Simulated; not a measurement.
# Magnetic order in a calculation of CrNiAs

CrNiAs in the hexagonal space group P6̄2m. Collinear spins, PBE. Arrows show the moments; their direction in space is only a way to draw them. Other atoms are drawn small. Thin lines mark a cell that repeats in the calculation.

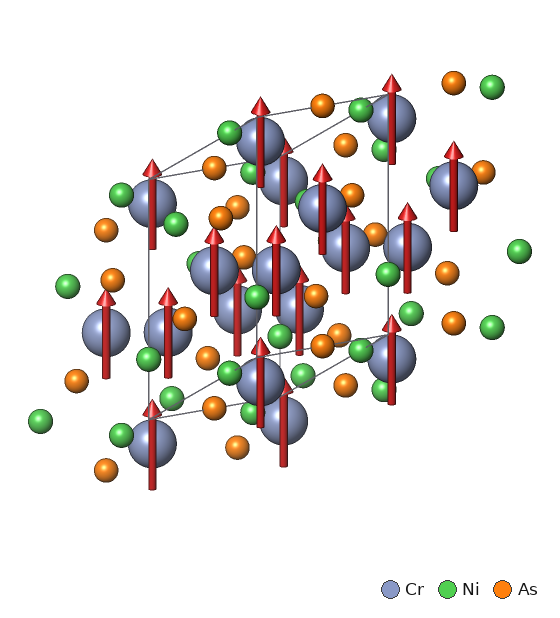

The Cr atoms carry 2.74 μB each, as the program attributes them to the atoms. All Cr moments point the same way: the order is ferromagnetic. Whether this order is the lowest in energy takes runs of other orders to tell.

Run time: 61 s on 4 threads of Arm Neoverse V1, shared host (SCF, PBE, spin-polarised, CrNiAs, 9 atoms, k-mesh 8×8×8, cutoff 420 eV).
